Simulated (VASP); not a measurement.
# Band structure of CaF₂, by element

Fluorite (CaF₂) (space group Fm3̄m, No. 225); a = 5.338 Å. Computed with LDA in VASP (7 × 7 × 7 k-points). The size of the dots shows how much of each state lies on each element, as shares of the weight projected on atoms.

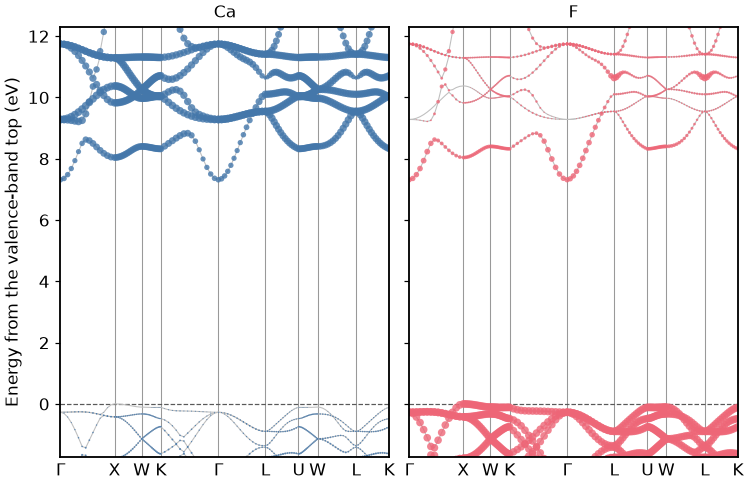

At the valence-band top, at X, nearly all of the weight lies on F. At the conduction-band bottom, at Γ, 52 % of the weight lies on Ca and 48 % on F. On the lines shown, the highest filled state is at X, the lowest empty one at Γ. The gap between them is 7.31 eV and indirect; the smallest vertical gap is 7.59 eV, at Γ. Gaps from LDA tend to fall short of measured ones, often by a third or more.

Cost of the run (VASP, SCF and bands, LDA, CaF2, 3 atoms, k-mesh 7×7×7, cutoff 520 eV): 61 s of wall time on 2 MPI ranks of Intel Xeon Platinum 8259CL at 2.50GHz (Skylake/Cascade Lake), shared host.
